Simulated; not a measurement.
# O interstitial in Li₃VO₄: how the atoms around it move

An O interstitial in Li₃VO₄, a crystal with space group Pmn2₁: neutral, in a supercell of 65 atoms whose total spin moment was set to 2 μB. The atoms were relaxed with PBEsol.

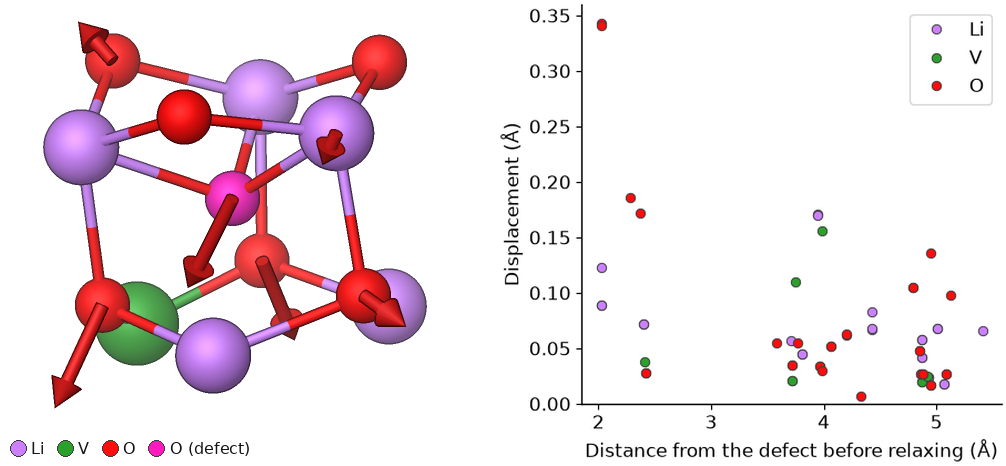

Left: the surroundings of the defect before relaxing, with arrows 4 times as long as the displacements. Right: how far each other atom moves.

The nearest neighbours of the O atom are three Li and two O. Their distance from it grows from 2.03 to 2.10 Å on average. They don't all do so alike: afterwards they lie between 2.04 and 2.24 Å away. Two Li and one V from farther out come as near as that, 2.06–2.30 Å away. O itself leaves the site's centre by 0.36 Å. The largest displacement of another atom is 0.34 Å; beyond 4.8 Å, half the shortest distance between a defect and its periodic image, no atom moves by more than 0.14 Å.

Measured cost: 2.5 min on 4 threads of Arm Neoverse V2, shared host (relaxation of atoms, PBEsol, spin-polarised, Li24V8O33, 65 atoms, k-mesh 1×1×1, cutoff 420 eV).
